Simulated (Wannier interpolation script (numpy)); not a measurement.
# The intrinsic spin Hall effect of Hf

Hafnium (Hf) in the hexagonal space group P6₃/mmc, a = 3.197 Å and c = 5.058 Å. The run is a PBEsol calculation with spin–orbit coupling in Quantum ESPRESSO; Wannier functions (5 × 5 × 3 k-points) carry it to the 75 × 75 × 45 points of the sum, with Fermi occupations at 300 K. The component σ^z_xy gives the flow along x of spin along z when the field points along y; the unit is (ħ/e) S/cm, and numbers given in ħ/2e are twice as large. Here x lies along a and z along c.

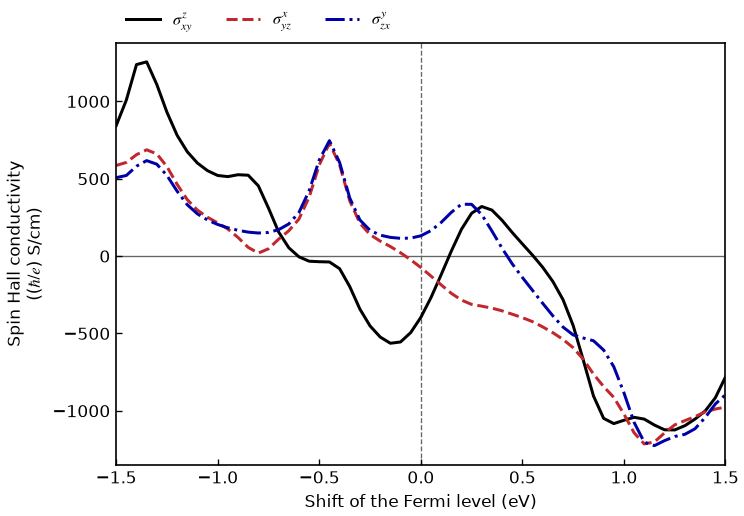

The component σ^z_xy of the neutral crystal, at zero shift, is −396 (ħ/e) S/cm. It is sensitive to the filling: within 0.1 eV to either side it ranges from −555 to −120 (ħ/e) S/cm. σ^z_xy changes sign at about −0.60, +0.15 and +0.55 eV. σ^z_xy lies farthest from zero at −1.35 eV, with 1260 (ħ/e) S/cm. The unnamed code, with its own potentials, gives −368 (ħ/e) S/cm for the same cell (σ^z_xy). Small kinks in the curve can come from the finite mesh. The other components shown are σ^x_yz = −74 and σ^y_zx = 131 (ħ/e) S/cm at the Fermi level, so the response depends on how spin and current lie to the crystal axes. Moving along the axis means filling or emptying the same bands, so it only hints at what an alloy would do. This is the intrinsic part alone; skew scattering and side jump are left out.

Measured cost of this study's runs, whether or not they are used above (PBEsol, spin-orbit, Hf, 2 atoms, cutoff 666.7 eV), on shared hosts:

| program | run | k-mesh | hardware | wall time |
| --- | --- | --- | --- | --- |
| Quantum ESPRESSO's pw.x | SCF | 8×8×4 | 2 MPI ranks of Arm Neoverse V2 | 45 s |
| Quantum ESPRESSO's pw.x | states at fixed density | 5×5×3 | 2 MPI ranks of Arm Neoverse V2 | 3.5 min |
| Wannier interpolation script | sums over meshes up to 75×75×45 | 5×5×3 | 2 threads of Arm Neoverse V2 | 47 s |

Each time is that of one step. Some steps read the files of earlier runs, which need not all be listed here.
